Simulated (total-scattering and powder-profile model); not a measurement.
# EuNiGe₃: G(r) from the crystal structure

EuNiGe₃, tetragonal, space group I4mm (No. 107), a = 4.332 Å and c = 9.813 Å (computed by DFT). The reduced pair distribution function G(r) below was computed from this structure for X-rays, with data up to Q = 25 Å⁻¹.

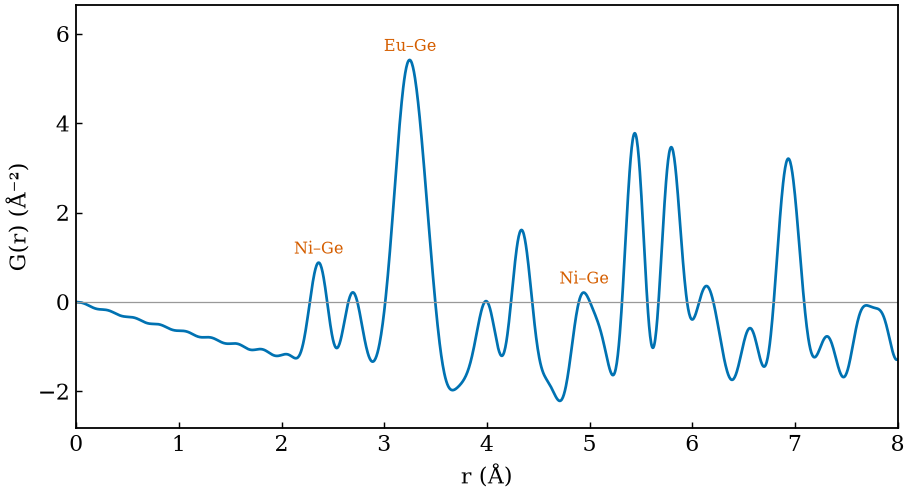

Ni–Ge pairs make the first peak, at 2.36 Å. In the structure Ni has five Ge neighbours at 2.33 to 2.37 Å. Ge–Ge pairs at 2.70 Å lie under the same peak or beside it. Next come Ge–Ge pairs at 3.06 Å and Eu–Ge pairs at 3.17 to 3.30 Å. The crystal is a sphere 24 Å across. Pairs farther apart than that don't exist, so G(r) dies out towards it. With X-rays a pair counts by the product of its electrons: Eu–Eu weighs 5.1 times as much as Ni–Ni.

| pair | distance (Å) | neighbours per first atom |
| --- | --- | --- |
| Ni–Ge | 2.33 to 2.37 | 5 |
| Ge–Ge | 2.70 | 2.7 |
| Ge–Ge | 3.06 | 2.7 |
| Eu–Ge | 3.17 to 3.30 | 12 |
| Eu–Ni | 3.38 to 3.42 | 5 |
| Ge–Ge | 3.94 | 2.7 |
| Ni–Ge | 4.00 | 4 |
